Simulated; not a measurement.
# Field-gradient calculation, with input and output: W18S35Br (part 1 of 3)

W18S35Br (defect cell, 54 atoms in the cell), computed with DFT, PBE, plane waves, PAW, spin-polarised.

The structure derives from an entry of the Crystallography Open Database.

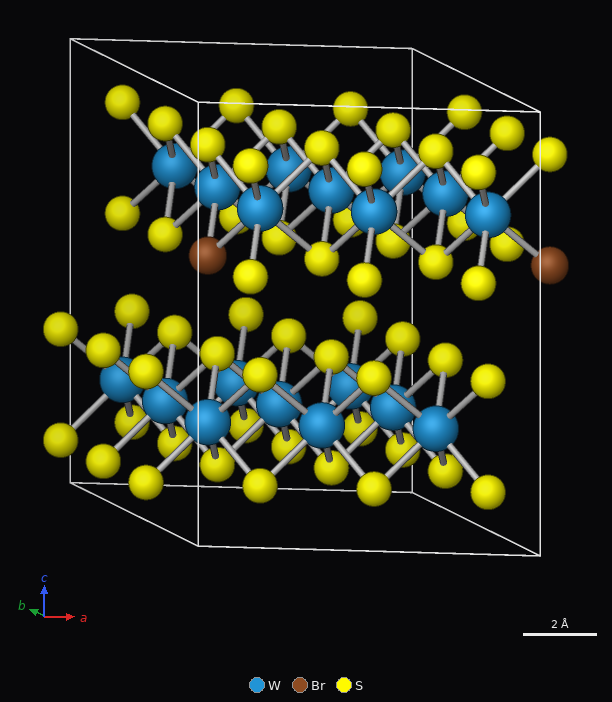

**Figure 1.** The input geometry (ball-and-stick view of the cell of the calculation, seen slightly off an axis; bonded neighbours outside the cell are drawn too). An atom can appear more than once, as a periodic image.

### Key numbers

- outcome: converged
- electrons treated: 469
- free energy: −221323.4711 eV
- Fermi energy: 12.431 eV
- net moment of the cell: 0.00 μB
- integrated absolute moment: 0.00 μB
- pressure: 3.27 GPa
- field gradient V_zz (10²¹ V/m²): W −17.51, W −17.47, W −17.47, W −17.47, W −17.47, W −17.57, W −17.47, W −17.56 (the first 8 of 54 sites)
- largest force (length of the vector): 3.902 eV/Å
- hardware: 4 threads of Arm Neoverse V1, 24 GiB of memory available, shared host
- wall time: 7.8 min (CPU time 30 min)
- peak memory: 7 GiB

### Notes

Settings chosen away from the usual ones: accuracy = "low", scf.convergence.dr2_threshold = 1e-05, crystal.symmetry = {"detect": false}. These settings are looser than, or depart from, a standard set-up, so the numbers are not reference values for this system. Warnings of the run: the SCF threshold is loose for the printed forces; the field gradients leave out spin–orbit coupling; some starting moments were not kept; the SCF threshold is looser than advised for the printed stress. The input asks for low accuracy. Spin–orbit coupling is left out, which matters for W.

### Input file
```yaml
crystal:
  lattice:
    - [9.54, 0.0, 0.0]
    - [-4.77, 8.261882352, 0.0]
    - [0.0, 0.0, 12.5]
  atoms:
    - { symbol: W, position: [0.1111111111, 0.2222222222, 0.25] }
    - { symbol: W, position: [0.1111111111, 0.5555555556, 0.25] }
    - { symbol: W, position: [0.1111111111, 0.8888888889, 0.25] }
    - { symbol: W, position: [0.4444444444, 0.2222222222, 0.25] }
    - { symbol: W, position: [0.4444444444, 0.5555555556, 0.25] }
    - { symbol: W, position: [0.4444444444, 0.8888888889, 0.25] }
    - { symbol: W, position: [0.7777777778, 0.2222222222, 0.25] }
    - { symbol: W, position: [0.7777777778, 0.5555555556, 0.25] }
    - { symbol: W, position: [0.7777777778, 0.8888888889, 0.25] }
    - { symbol: W, position: [0.2222222222, 0.1111111111, 0.75] }
    - { symbol: W, position: [0.2222222222, 0.4444444444, 0.75] }
    - { symbol: W, position: [0.2222222222, 0.7777777778, 0.75] }
    - { symbol: W, position: [0.5555555556, 0.1111111111, 0.75] }
    - { symbol: W, position: [0.5555555556, 0.4444444444, 0.75] }
    - { symbol: W, position: [0.5555555556, 0.7777777778, 0.75] }
    - { symbol: W, position: [0.8888888889, 0.1111111111, 0.75] }
    - { symbol: W, position: [0.8888888889, 0.4444444444, 0.75] }
    - { symbol: W, position: [0.8888888889, 0.7777777778, 0.75] }
    - { symbol: Br, position: [0.1111111111, 0.2222222222, 0.625], spin: 1.0 }
    - { symbol: S, position: [0.1111111111, 0.5555555556, 0.625] }
    - { symbol: S, position: [0.1111111111, 0.8888888889, 0.625] }
    - { symbol: S, position: [0.4444444444, 0.2222222222, 0.625] }
    - { symbol: S, position: [0.4444444444, 0.5555555556, 0.625] }
    - { symbol: S, position: [0.4444444444, 0.8888888889, 0.625] }
    - { symbol: S, position: [0.7777777778, 0.2222222222, 0.625] }
    - { symbol: S, position: [0.7777777778, 0.5555555556, 0.625] }
    - { symbol: S, position: [0.7777777778, 0.8888888889, 0.625] }
    - { symbol: S, position: [0.2222222222, 0.1111111111, 0.125] }
    - { symbol: S, position: [0.2222222222, 0.4444444444, 0.125] }
    - { symbol: S, position: [0.2222222222, 0.7777777778, 0.125] }
    - { symbol: S, position: [0.5555555556, 0.1111111111, 0.125] }
    - { symbol: S, position: [0.5555555556, 0.4444444444, 0.125] }
    - { symbol: S, position: [0.5555555556, 0.7777777778, 0.125] }
    - { symbol: S, position: [0.8888888889, 0.1111111111, 0.125] }
    - { symbol: S, position: [0.8888888889, 0.4444444444, 0.125] }
    - { symbol: S, position: [0.8888888889, 0.7777777778, 0.125] }
    - { symbol: S, position: [0.1111111111, 0.2222222222, 0.875] }
    - { symbol: S, position: [0.1111111111, 0.5555555556, 0.875] }
    - { symbol: S, position: [0.1111111111, 0.8888888889, 0.875] }
    - { symbol: S, position: [0.4444444444, 0.2222222222, 0.875] }
    - { symbol: S, position: [0.4444444444, 0.5555555556, 0.875] }
    - { symbol: S, position: [0.4444444444, 0.8888888889, 0.875] }
    - { symbol: S, position: [0.7777777778, 0.2222222222, 0.875] }
    - { symbol: S, position: [0.7777777778, 0.5555555556, 0.875] }
    - { symbol: S, position: [0.7777777778, 0.8888888889, 0.875] }
    - { symbol: S, position: [0.2222222222, 0.1111111111, 0.375] }
    - { symbol: S, position: [0.2222222222, 0.4444444444, 0.375] }
    - { symbol: S, position: [0.2222222222, 0.7777777778, 0.375] }
    - { symbol: S, position: [0.5555555556, 0.1111111111, 0.375] }
    - { symbol: S, position: [0.5555555556, 0.4444444444, 0.375] }
    - { symbol: S, position: [0.5555555556, 0.7777777778, 0.375] }
    - { symbol: S, position: [0.8888888889, 0.1111111111, 0.375] }
    - { symbol: S, position: [0.8888888889, 0.4444444444, 0.375] }
    - { symbol: S, position: [0.8888888889, 0.7777777778, 0.375] }
  symmetry: { detect: false }
magnetization:
  spin_polarized: true
kpoints:
  mp_grid: { grid: [3, 3, 2] }
scf:
  occupations: { method: fermi_dirac, width: 0.01 }
  convergence: { dr2_threshold: 1.0e-05 }
hamiltonian:
  xc: pbe
  pseudopotentials: { kind: paw }
output:
  forces: true
  stress: true
  populations: true
  efg:
    quadrupole_moments_barn: { Br: 0.2579, S: -0.0694 }
    contact_densities: true
accuracy: low
```

Run as:
```bash
dft run input.yaml --threads 4 --pin off --max-ram 10240MiB --backend cpu --events-out ev --progress --plain --runs-dir out
```

### The program's output
```
Warning: scf.convergence.dr2_threshold = 1e-5 eV is looser than this run's default, which is 1e-7 eV or tighter. The error in the forces grows as the threshold's square root, so leave the key out unless less accurate forces are enough
Warning: output.stress: scf.convergence.dr2_threshold = 1e-5 eV is looser than the 5.4e-9 eV advised for a printed stress (1e-10 eV for each atom of the cell: 54). What an SCF threshold leaves in a stress goes as its square root, and in the free energy as the threshold itself, and one threshold admits the most on a small cell: of the crystals measured, under no hybrid functional and no lock of the moments, on runs that ended without the residual-converged pass, on stresses that held no estimate of that error, the worst erred by over 100 MPa in a component at 1e-7 eV an atom and by under 5 at 1e-10. Set scf.convergence.dr2_threshold to 5.4e-9 eV or tighter. The threshold is an SCF's pass mark: one that does not reach it within its budget of iterations ends unconverged, or closes short of it on a stop that the run arms, and scf.convergence.dr2_threshold's page says what that costs each kind of run
W: output.efg is read without spin–orbit coupling, which moves field gradients at and beside such atoms by some per cent and up to a factor of two; PAW files take it under magnetization.noncollinear and magnetization.spin_orbit
Engine: dft, aarch64-unknown-linux-gnu
Pseudopotentials: kind: paw
Pseudopotential: W, paw, valence charge 14, recommended cutoff 420 eV (normal), W.paw
Pseudopotential: Br, paw, valence charge 7, recommended cutoff 420 eV (normal), Br.paw
Pseudopotential: S, paw, valence charge 6, recommended cutoff 420 eV (normal), S.paw
Functional definition: PBE
  parameter kappa = 0.804
  parameter beta = 0.06672455060314922
  exchange = pbe_x(kappa = kappa, mu = beta*pi^2/3)
  correlation = pbe_c(beta = beta)
Crystal: 54 atoms, lattice volume = 985.229 Å³
Basis set: ecut = 420 eV, 19181 PW (Γ), exchange–correlation on 128×128×180 points (8 copies of the dense FFT grid, shifted against one another)
Bands: 289, of which v1, the nominal top of the filled ones, is band 235 counted from 1 (234 counted from 0)
Symmetry: 1 space group operations
k-points: 10 of 18 (time reversal used)
Non-local potential: W, projectors of the file, l = 0: 3, l = 1: 2, l = 2: 2, l = 3: 1
Non-local potential: Br, projectors of the file, l = 0: 2, l = 1: 2, l = 2: 2
Non-local potential: S, projectors of the file, l = 0: 2, l = 1: 2, l = 2: 2
PAW form: soft (Blöchl's): semilocal exchange-correlation on the pseudo side does not see the compensation charge
PAW one-centre angular grid: W, 590 points (default); XC on 64 Gauss nodes
PAW one-centre angular grid: Br, 110 points (default); XC on 64 Gauss nodes
PAW one-centre angular grid: S, 110 points (default); XC on 64 Gauss nodes
Starting moments: Σ|m| = 1 μB on 1 of 54 sites
Initial wavefunctions: pseudopotential atomic-orbital guess
Functional: x = pbe(κ = 0.804, μ = 0.2195149727645171), c = pbe(β = 0.06672455060314922)
SCF iter   1: F=—  HF=-221332.770326 eV  |F-HF|=—  |Δ(HF+E_count)|=         —  Δρ=2.48e-2 (↑2.48e-2 ↓2.31e-2)  dr2=3.62e1  dr2_m=1.37e-1  M=0.052 μB ∫|m|=0.168 μB  β_m=0.30  ethr=3.10e-3  ⟨swp⟩=7.8  Hψ=26967  notcnv=0  defer=44
Mixer restart at iter 1: flushing history
preconditioner: auto → Kerker (q_TF=auto, 2.411 Å⁻¹)  [metal: Δε(μ)=0.003 eV  Ē_g=8.706 eV  σ=0.010 eV  W_gap=0.06  n_scr=236 (ndim 8)  ℏωp=21.3 eV  f_vac=0.005  D(μ)=31.71/eV (n_scr^D=236)]
spin=Collinear: Kerker preconditioning applied to the charge; magnetization (m = ρ↑ − ρ↓) channel mixes plain (no charge-response kernel on spin).
SCF iter   2: F=—  HF=-221328.436971 eV  |F-HF|=—  |Δ(HF+E_count)|=    4.33e0  Δρ=1.75e-2 (↑1.75e-2 ↓1.62e-2)  dr2=2.11e1  dr2_m=7.34e-2  M=0.048 μB ∫|m|=0.121 μB  β_m=0.61  ethr=3.10e-3  ⟨swp⟩=2.0  Hψ=6992  notcnv=0  defer=792
preconditioner: auto → Resta (q_TF=auto, 2.411 Å⁻¹)  ε∞=7.2  [insulator: Δε(μ)=0.202 eV  Ē_g=8.568 eV  σ=0.010 eV  W_gap=0.53  n_scr=236 (ndim 8)  ℏωp=21.3 eV  f_vac=0.004  D(μ)=32.25/eV (n_scr^D=236)  ε∞_Penn≈7.2]
spin=Collinear: Resta preconditioning applied to the charge; magnetization (m = ρ↑ − ρ↓) channel mixes plain (no charge-response kernel on spin).
SCF iter   3: F=—  HF=-221323.550048 eV  |F-HF|=—  |Δ(HF+E_count)|=    4.89e0  Δρ=4.99e-3 (↑4.99e-3 ↓4.93e-3)  dr2=1.61e0  dr2_m=1.55e-3  M=0.021 μB ∫|m|=0.062 μB  β_m=0.65  ethr=3.10e-3  ⟨swp⟩=3.1  Hψ=9609  notcnv=0  defer=792
SCF iter   4: F=—  HF=-221323.405548 eV  |F-HF|=—  |Δ(HF+E_count)|=   1.44e-1  Δρ=2.32e-3 (↑2.31e-3 ↓2.32e-3)  dr2=7.28e-1  dr2_m=2.35e-5  M=0.007 μB ∫|m|=0.015 μB  β_m=0.65  ethr=3.43e-4  ⟨swp⟩=3.0  Hψ=9762  notcnv=0  defer=784
SCF iter   5: F=—  HF=-221323.430900 eV  |F-HF|=—  |Δ(HF+E_count)|=   2.54e-2  Δρ=1.27e-3 (↑1.27e-3 ↓1.24e-3)  dr2=1.30e-1  dr2_m=7.56e-5  M=0.002 μB ∫|m|=0.010 μB  β_m=0.77  ethr=1.55e-4  ⟨swp⟩=3.8  Hψ=7820  notcnv=0  defer=787
SCF iter   6: F=—  HF=-221323.464309 eV  |F-HF|=—  |Δ(HF+E_count)|=   3.34e-2  Δρ=4.24e-4 (↑4.24e-4 ↓4.17e-4)  dr2=2.11e-2  dr2_m=2.26e-6  M=-0.000 μB ∫|m|=0.001 μB  β_m=0.81  ethr=2.76e-5  ⟨swp⟩=2.1  Hψ=9872  notcnv=0  defer=815
SCF iter   7: F=—  HF=-221323.469191 eV  |F-HF|=—  |Δ(HF+E_count)|=   4.88e-3  Δρ=2.07e-4 (↑2.06e-4 ↓2.07e-4)  dr2=5.02e-3  dr2_m=1.14e-7  M=-0.001 μB ∫|m|=0.001 μB  β_m=0.83  ethr=4.49e-6  ⟨swp⟩=2.8  Hψ=9361  notcnv=0  defer=827
SCF iter   8: F=—  HF=-221323.470729 eV  |F-HF|=—  |Δ(HF+E_count)|=   1.54e-3  Δρ=1.11e-4 (↑1.11e-4 ↓1.11e-4)  dr2=1.58e-3  dr2_m=8.88e-9  M=-0.001 μB ∫|m|=0.001 μB  β_m=0.76  ethr=1.07e-6  ⟨swp⟩=2.0  Hψ=8617  notcnv=0  defer=827
SCF iter   9: F=—  HF=-221323.470912 eV  |F-HF|=—  |Δ(HF+E_count)|=   1.83e-4  Δρ=4.35e-5 (↑4.35e-5 ↓4.35e-5)  dr2=1.80e-4  dr2_m=4.29e-9  M=-0.001 μB ∫|m|=0.001 μB  β_m=0.82  ethr=3.37e-7  ⟨swp⟩=2.0  Hψ=8296  notcnv=0  defer=827
SCF iter  10: F=—  HF=-221323.471040 eV  |F-HF|=—  |Δ(HF+E_count)|=   1.29e-4  Δρ=1.68e-5 (↑1.66e-5 ↓1.68e-5)  dr2=2.03e-5  dr2_m=5.57e-10  M=-0.000 μB ∫|m|=0.000 μB  β_m=0.85  ethr=3.83e-8  ⟨swp⟩=2.0  Hψ=9040  notcnv=0  defer=827
SCF iter  11: F=-221323.471059 eV  HF=-221323.471058 eV  |F-HF|=1.00e-6  |Δ(HF+E_count)|=   1.78e-5  Δρ=5.47e-6 (↑5.47e-6 ↓5.43e-6)  dr2=2.16e-6  dr2_m=2.78e-10  M=-0.000 μB ∫|m|=0.000 μB  ethr=2.13e-9  ⟨swp⟩=11.1  Hψ=30192  notcnv=0
SCF 1 converged in 11 iterations: F = -221323.471059 eV  dr2 = 2.16e-6
  greatest PAW one-centre occupation: 1.000 electrons in one spin orbital (limit 2), on the W atom at site 7 (counted from 0), in its partial waves of l = 0
```

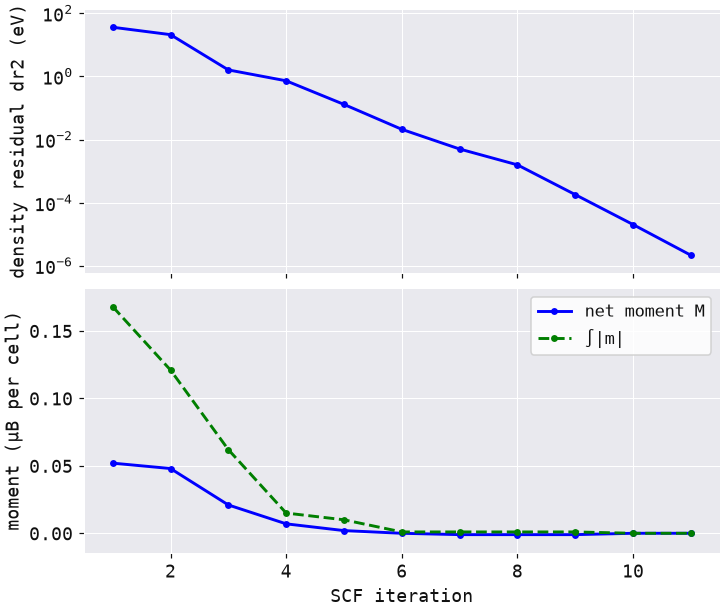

**Figure 2.** Convergence of the self-consistent field: density residual dr2 and magnetic moment against the SCF iteration. The residual falls at every step. The net moment stays at 0.0 μB per cell, and ∫|m| falls to zero.

```
WARN: the starting moments were not kept: the SCF closed with an absolute magnetisation of 2.7e-4 μB, where they sum to 1 μB in size (1 site). That is at most 0.1 of that sum. Measured as dr2_m measures the in/out step, that magnetisation stands 9.8e-10 eV from none, at or under the dr2_threshold of 1.0e-5 eV: it is no larger than a step whose dr2_m would equal this threshold. The system may hold no moment; this SCF shows only that its start led to no more than that. To try another start: raise the starting moments (crystal.atoms[].spin, magnetization.per_species, magnetization.initial_magnetization, or on a non-collinear deck that types none of these the spinor_matrix: blocks that start its atoms; where the total moment is fixed, keep their sum and leave initial_magnetization as it is; typed ones take the place of any that the run laid by itself, positive ones on a crystal's lanthanoids without a Hubbard term where scf.initial_density.shell_occupations: [] is typed) or, if the notice of its spin-set hold's release reads "site moments contracting" or "site moments show no strong build", lengthen the hold (scf.mixing.spin_hold: { on: { confirm: 4 } }). Each may lead to a state that holds a moment. A second SCF, from the converged charge density, with the starting moments and any scf.initial_density.shell_occupations laid on it anew, would have followed, and was not run: the deck does not ask for one (magnetization.retry_lost_moments is false, the default). To let it run, set magnetization.retry_lost_moments: true and run the deck again, where that key's refused combinations let it; where memory then withholds it, that run's warning says so.
SCF converged after 11 iterations
Magnetization: -0.0003 μB (234.4999 up, 234.5001 down)
Absolute magnetization: 0.0003 μB (∫|ρ↑−ρ↓|, with the PAW one-centre terms)
Spin contamination: 0.0000 ħ² per cell (⟨S²⟩ above its minimum at these occupations)
Per-site moments (μB) at R_I (Å): [(-4.0758809626798595e-6, 0.9944763544687595), (-3.7230828989854093e-6, 0.9944763544687593), (-3.7319594843087253e-6, 0.9944763544687596), (-3.7129985322544953e-6, 0.9944763544687595), (-3.729322706760307e-6, 0.9944763544687593), (-3.2044238890380524e-6, 0.9944763544687596), (-3.7073511415411376e-6, 0.9944763544687595), (-3.986094862562114e-6, 0.9944763544687593), (-3.7231052303371044e-6, 0.9944763544687596), (-1.5953198080570705e-5, 0.9944763544687596), (-1.5933378854492735e-5, 0.9944763544687595), (-9.836260360952286e-6, 0.9944763544687593), (-9.82396075247578e-6, 0.9944763544687596), (-9.462552194304266e-6, 0.9944763544687595), (-9.866579487062158e-6, 0.9944763544687593), (-1.5902531357867216e-5, 0.9944763544687596), (-9.485089137086165e-6, 0.9944763544687595), (-9.469878193790298e-6, 0.9944763544687593), (-4.061913823488882e-6, 0.9944763544687595), (-8.459858105474202e-7, 0.9944763544687593), (-8.552049899599149e-7, 0.9944763544687596), (-8.469037542040517e-7, 0.9944763544687595), (-8.477604943974895e-7, 0.9944763544687593), (-4.4984837369405233e-7, 0.9944763544687596), (-8.518415308835288e-7, 0.9944763544687595), (-2.02805383643843e-7, 0.9944763544687593), (-8.557152969941111e-7, 0.9944763544687596), (-4.3151042668774675e-7, 0.9944763544687596), (-4.326255060266903e-7, 0.9944763544687595), (-4.180059256348646e-7, 0.9944763544687593), (-4.167064295990526e-7, 0.9944763544687596), (-4.377237864448392e-7, 0.9944763544687595), (-4.1790978178755187e-7, 0.9944763544687593), (-4.294606931366987e-7, 0.9944763544687596), (-4.429207938665533e-7, 0.9944763544687595), (-4.3942971696851615e-7, 0.9944763544687593), (-9.319268675421941e-7, 0.9944763544687595), (-6.512693906206097e-7, 0.9944763544687593), (-6.533185489786516e-7, 0.9944763544687596), (-6.631829731415953e-7, 0.9944763544687595), (-6.518067947266755e-7, 0.9944763544687593), (-3.1570073851149903e-7, 0.9944763544687596), (-6.60002118571669e-7, 0.9944763544687595), (-3.5167962644228445e-7, 0.9944763544687593), (-6.555680244523139e-7, 0.9944763544687596), (-4.6406324081913786e-7, 0.9944763544687596), (-4.6169661486623747e-7, 0.9944763544687595), (-4.2641418688261734e-7, 0.9944763544687593), (-4.25484338263654e-7, 0.9944763544687596), (-4.830058668906436e-7, 0.9944763544687595), (-4.2692542961868696e-7, 0.9944763544687593), (-4.656438398468005e-7, 0.9944763544687596), (-4.818343767155686e-7, 0.9944763544687595), (-4.824205248425498e-7, 0.9944763544687593)]
Free energy (F): -221323.471059 eV
Harris-Foulkes:  -221323.471058 eV  (|F-HF|=1.00e-6)
Internal energy: -221323.460173 eV  (E = F + TS)
E sigma→0 (E₀):  -221323.465616 eV
Entropy (-TS):   -0.010886 eV (-0.202 meV/atom)
Fermi energy:    12.430606 eV
--- Per-component energies (eV) ---
  E_band       = -3535.381555
  E_kinetic    = 12029.174325
  E_local      = -32806.470635  (includes V_loc(G=0)·N_el)
  E_nonlocal   = 1076.833748
  E_hartree    = 13047.763668
  E_xc         = -8488.989601
  E_vxc        = -7490.770611  (∫ρ·V_xc dr)
  E_paw        = -177383.960760  (= ΣΔE_a)
  E_vpaw       = -2439.603490  (= ΣTr[D̂ρ^β])
  E_aug_tail   = -0.001079  (compensation charges beyond the density's cutoff)
  E_ewald      = -28797.809838
  E_smearing   = -0.010886  (= −TS)
  E_closure    = 0.000000  (closes the sum)
  Σ components = -221323.471059   (vs F -221323.471059, Δ=0.00e0)
```
